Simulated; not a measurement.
Single-point calculation, with input and output: SnP

- system: SnP (I4mm, 2 atoms in the cell)
- method: DFT PBEsol, scalar-relativistic, plane waves, PAW, no spin polarisation

The structure derives from an entry of the Crystallography Open Database. It belongs to a series of runs on one base structure; here: bands on a fine mesh, Fermi surface. Figures and captions count atoms from 1; the log counts them from 0 in places.

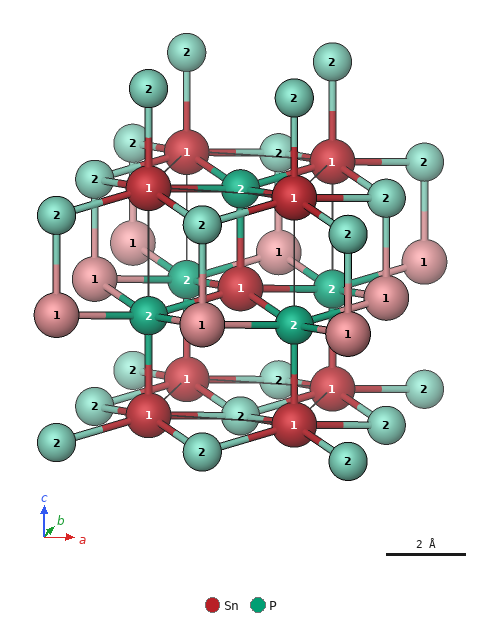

The input geometry (ball-and-stick view of the cell 2 times as large as that of the calculation, set on its symmetry axes, seen slightly off an axis; neighbours outside the cell are drawn fainter; atoms are numbered from 1 in the order of the input).

The input:
```yaml
crystal:
  lattice:
    - [-1.9159531848, 1.9159531848, 2.9800919978]
    - [1.9159531848, -1.9159531848, 2.9800919978]
    - [1.9159531848, 1.9159531848, -2.9800919978]
  atoms:
    - { symbol: Sn, position: [-0.005441079, -0.005441079, 0.0] }
    - { symbol: P, position: [0.433441079, 0.433441079, 0.0] }
basis:
  ecutwfc: 420
  ecutrho_ratio: 4
kpoints:
  mp_grid: { grid: [12, 12, 12] }
hamiltonian:
  xc: pbesol
scf:
  occupations: { method: gaussian, width: 0.05 }
output:
  forces: true
  stress: true
  eigenvalues: true
  eigenstates:
    nscf_kmesh: { grid: [22, 22, 22] }
    de_dk: true
    e_range: [-2.5, 2.5]
  write_density: true
  write_potential: true
  elf: true
  volumetric_format: npy
```

Hardware: 4 threads of Intel Xeon (Granite Rapids), 32 GiB of memory available, shared host.

Run as:
```bash
dft run input.yaml --threads 4 --pin off --max-ram 9216MiB --backend cpu --events-out ev --progress --plain --runs-dir out
```

What the program printed:
```
Engine: dft, x86_64-unknown-linux-gnu
Pseudopotentials: kind: paw
Pseudopotential: Sn, paw, valence charge 14, recommended cutoff 420 eV (normal), Sn.paw
Pseudopotential: P, paw, valence charge 5, recommended cutoff 420 eV (normal), P.paw
Functional definition: PBEsol
  exchange = pbesol_x
  correlation = pbesol_c
Crystal: 2 atoms, lattice volume = 43.758 Å³
Basis set: ecut = 420 eV, 869 PW (Γ), exchange–correlation on 54×54×54 points (8 copies of the dense FFT grid, shifted against one another)
Bands: 14, of which v1, the nominal top of the filled ones, is band 10 counted from 1 (9 counted from 0)
Symmetry: 8 space group operations
Space group: I4mm (ITA 107), of the structure as read, at distance tolerance 3.5e-5 Å
k-points: 163 of 1728 (time reversal used)
Non-local potential: Sn, projectors of the file, l = 0: 2, l = 1: 2, l = 2: 2, l = 3: 2
Non-local potential: P, projectors of the file, l = 0: 2, l = 1: 2, l = 2: 2
PAW form: soft (Blöchl's): semilocal exchange-correlation on the pseudo side does not see the compensation charge
PAW frozen core: Sn, regenerated for the run's functional, and the local potential with it (the file was generated under x = pbe(κ = 0.804, μ = 0.2195149727645171), c = pbe(β = 0.06672455060314922))
PAW frozen core: P, regenerated for the run's functional, and the local potential with it (the file was generated under x = pbe(κ = 0.804, μ = 0.2195149727645171), c = pbe(β = 0.06672455060314922))
PAW one-centre angular grid: Sn, 590 points (default); XC on 64 Gauss nodes
PAW one-centre angular grid: P, 110 points (default); XC on 64 Gauss nodes
Initial density: superposition of atomic densities (neutral atoms: chi_scale 0, normalization atom), corrected by the library's trained network
Initial wavefunctions: pseudopotential atomic-orbital guess
Functional: x = pbesol(κ = 0.804, μ = 0.12345679012345678), c = pbesol(β = 0.046)
SCF iter   1: F=—  HF=-6689.942286 eV  |F-HF|=—  |Δ(HF+E_count)|=         —  Δρ=4.60e-3  dr2=1.55e-2  ethr=1.77e-3  ⟨swp⟩=6.3  Hψ=14671  notcnv=0
preconditioner: auto → Kerker (q_TF=auto, 2.374 Å⁻¹)  [metal: Δε(μ)=0.018 eV  Ē_g=18.324 eV  σ=0.050 eV  W_gap=0.19  n_scr=14 (ndim 8)  ℏωp=24.5 eV  f_vac=0.000  D(μ)=0.68/eV (n_scr^D=0)]
SCF iter   2: F=—  HF=-6689.937452 eV  |F-HF|=—  |Δ(HF+E_count)|=   4.83e-3  Δρ=2.61e-3  dr2=4.64e-3  ethr=8.18e-5  ⟨swp⟩=2.0  Hψ=4037  notcnv=0  defer=7
SCF iter   3: F=—  HF=-6689.936084 eV  |F-HF|=—  |Δ(HF+E_count)|=   1.37e-3  Δρ=7.61e-4  dr2=1.50e-4  ethr=2.44e-5  ⟨swp⟩=2.9  Hψ=3843  notcnv=0  defer=7
SCF iter   4: F=—  HF=-6689.936007 eV  |F-HF|=—  |Δ(HF+E_count)|=   7.72e-5  Δρ=3.25e-4  dr2=3.37e-5  ethr=7.89e-7  ⟨swp⟩=2.1  Hψ=3573  notcnv=0  defer=7
SCF iter   5: F=—  HF=-6689.936011 eV  |F-HF|=—  |Δ(HF+E_count)|=   3.95e-6  Δρ=1.11e-4  dr2=4.77e-6  ethr=1.77e-7  ⟨swp⟩=2.0  Hψ=3564  notcnv=0  defer=7
SCF iter   6: F=—  HF=-6689.936009 eV  |F-HF|=—  |Δ(HF+E_count)|=   1.97e-6  Δρ=2.48e-5  dr2=3.33e-7  ethr=2.51e-8  ⟨swp⟩=2.1  Hψ=3689  notcnv=0  defer=7
SCF iter   7: F=—  HF=-6689.936009 eV  |F-HF|=—  |Δ(HF+E_count)|=   2.97e-7  Δρ=3.78e-6  dr2=7.18e-9  ethr=1.75e-9  ⟨swp⟩=2.0  Hψ=3709  notcnv=0  defer=7
SCF iter   8: F=—  HF=-6689.936009 eV  |F-HF|=—  |Δ(HF+E_count)|=   2.16e-9  Δρ=5.21e-7  dr2=9.03e-11  ethr=3.78e-11  ⟨swp⟩=2.0  Hψ=3782  notcnv=0  defer=7
SCF iter   9: F=-6689.936009 eV  HF=-6689.936009 eV  |F-HF|=4.55e-12  |Δ(HF+E_count)|=  6.18e-11  Δρ=1.75e-7  dr2=8.39e-12  ethr=1.00e-12  ⟨swp⟩=10.1  Hψ=13939  notcnv=0
SCF 1 converged in 9 iterations: F = -6689.936009 eV  dr2 = 8.39e-12
  Residual-converged pass: ⟨swp⟩=1.0  Hψ=2943  notcnv=0  max |occ|·‖R‖ = 7.1e-9 eV (tolerance 1.0e-8 eV)  dr2=8.39e-12  dr2_onsite=4.30e-12  max |Δocc| = 1.9e-11
  greatest PAW one-centre occupation: 0.992 electrons in one spin orbital (limit 2), on the Sn atom at site 0 (counted from 0), in its partial waves of l = 2
```

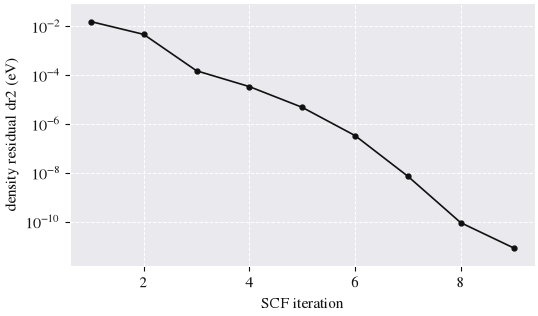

Convergence of the self-consistent field: density residual dr2 against the SCF iteration. The residual falls at every step.

```
NSCF: frozen V_eff on 834 k-points
SCF converged after 9 iterations
Free energy (F): -6689.936009 eV
Harris-Foulkes:  -6689.936009 eV  (|F-HF|=4.55e-12)
Internal energy: -6689.935076 eV  (E = F + TS)
E sigma→0 (E₀):  -6689.935542 eV
Entropy (-TS):   -0.000933 eV (-0.466 meV/atom)
Fermi energy:    9.877600 eV
--- Per-component energies (eV) ---
  E_band       = -75.231809
  E_kinetic    = 256.859642
  E_local      = -978.873346  (includes V_loc(G=0)·N_el)
  E_nonlocal   = 3.850656
  E_hartree    = 582.009551
  E_xc         = -440.122497
  E_vxc        = -157.534763  (∫ρ·V_xc dr)
  E_paw        = -4620.036431  (= ΣΔE_a)
  E_vpaw       = -363.553072  (= ΣTr[D̂ρ^β])
  E_aug_tail   = 0.000002  (compensation charges beyond the density's cutoff)
  E_ewald      = -1493.953588
  E_core_change = 0.330936  (= ΣΔE_core)
  E_smearing   = -0.000933  (= −TS)
  E_closure    = -0.000000  (closes the sum)
  Σ components = -6689.936009   (vs F -6689.936009, Δ=0.00e0)
--- Forces (eV/Å), atoms counted from 1 ---
  atom   1  Sn    -0.00000000     0.00000000    -0.00210325
  atom   2  P      0.00000000    -0.00000000     0.00210389
  max |Σ_I F_I| component: 6.47e-7 eV/Å
--- Stress (GPa, compression-positive) ---
       -0.739615       0.000000      -0.000000
        0.000000      -0.739615      -0.000000
       -0.000000       0.000000      -0.811362
  P = ⅓ Tr σ = -0.7635 GPa (-7.635 kbar)
--- Band table (eV; the first three rows and the last of 163) ---
  k-point 0: bands = ["-11.5637", "-11.5572", "-11.5505", "-11.5339", "-11.5339", "-3.2603", "8.0799", "8.4220", "8.4220", "8.9649", "14.0541", "14.7884", "14.7884", "15.1494"]
  k-point 1: bands = ["-11.5624", "-11.5531", "-11.5530", "-11.5353", "-11.5319", "-3.1326", "6.7956", "8.1782", "8.7397", "9.9302", "13.8064", "14.3480", "14.6271", "15.4998"]
  k-point 2: bands = ["-11.5656", "-11.5546", "-11.5420", "-11.5385", "-11.5263", "-2.7516", "5.6274", "7.6012", "8.1760", "11.2341", "12.8046", "13.5931", "14.2129", "16.0914"]
  k-point 162: bands = ["-11.6060", "-11.5701", "-11.5387", "-11.4982", "-11.4982", "-0.7839", "2.9431", "6.3280", "6.7014", "6.7014", "12.6226", "17.9284", "17.9284", "18.0131"]
--- Fermi surface from the table of eigenstates, both spin states counted (twice the sheets' area in a run without spin) ---
  How far the three rows differ hints at the mesh's error and does not bound it.
  reading                E - E_F (eV)   area (Å⁻²)  resistivity times mean free path along x, y, z (Ω·m²), under one mean free path over the surface
  by tetrahedra                0.0615       25.168  8.9035e-16  8.9035e-16  4.4760e-15
  by the states' slopes  not read: the table lacks a row of a band that the level cuts (widen output.eigenstates.e_range, raise output.eigenstates.top_band)
  on every second point        0.0939       25.411  8.8061e-16  8.8061e-16  4.4960e-15
```

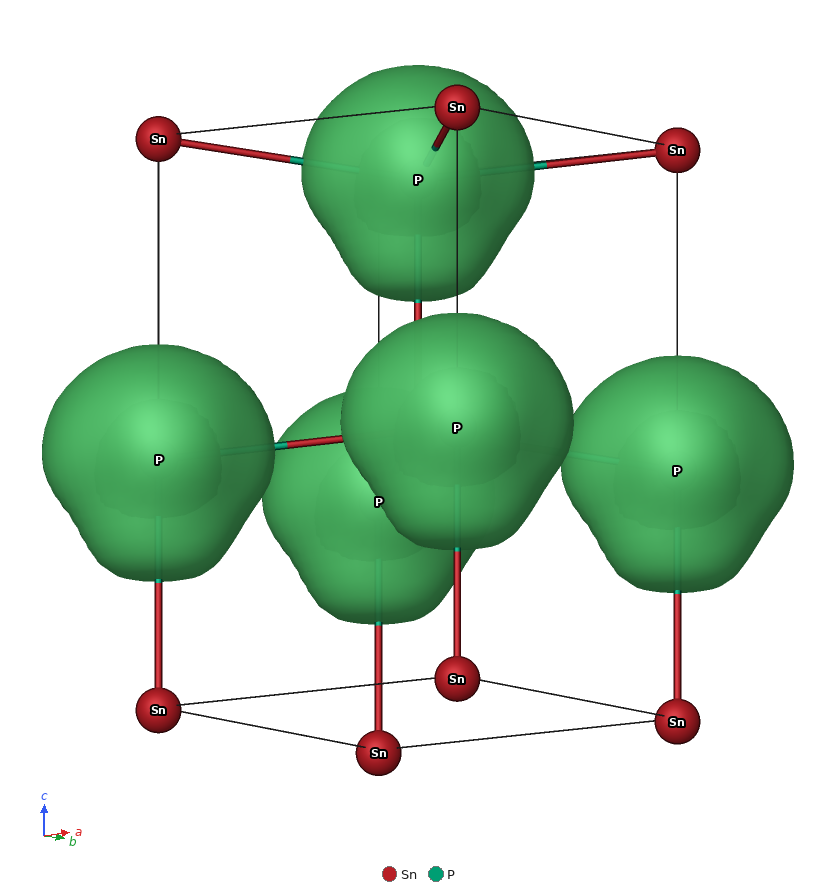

Isosurface of the electron localisation function at 0.7 (green), seen at an oblique angle. Core shells and regions of very low density are left out. Sticks mark near contacts. The outline is the cell set on symmetry axes. Values along the shortest contacts: Sn–P (2.62 Å): the ELF is about 0.65 at the midpoint. Sn–P (2.73 Å): the ELF is about 0.55 at the midpoint. In a PAW calculation such maps are meaningful between the atoms, not at the nuclei.

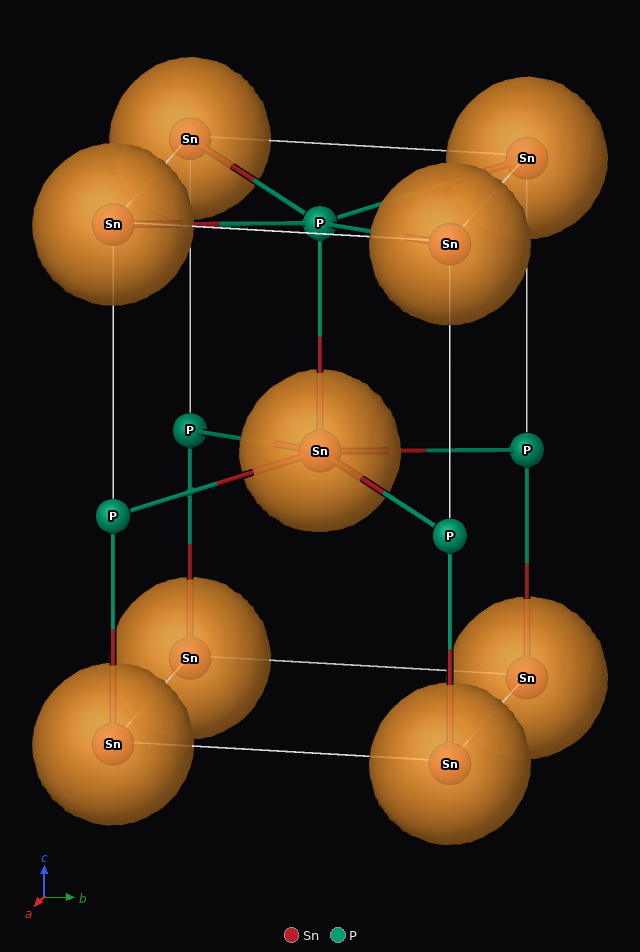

Isosurface of the valence electron density at 0.8 e/Å³ (orange), seen slightly off an axis. Sticks mark near contacts. The outline is the cell set on symmetry axes. At this value the density breaks into separate islands; it holds about 50 % of the electrons treated as valence (semicore included). It is pinched off along the Sn–P (2.62 Å) and Sn–P (2.73 Å) contacts. On the grid the lowest density along these lines, outside the cores, is 0.43 e/Å³ (Sn–P, 2.62 Å) and 0.34 e/Å³ (Sn–P, 2.73 Å).

Results in brief:

- outcome: converged
- space group (tolerance 0.01 Å): I4mm (107)
- electrons treated: 19
- free energy: −6689.9360 eV
- Fermi energy: 9.878 eV
- gap on the k-point mesh: none (metallic)
- pressure: −0.76 GPa
- largest force (length of the vector): 0.002 eV/Å
- wall time: 5.8 s (CPU time 22 s)
- peak memory: 0.64 GiB
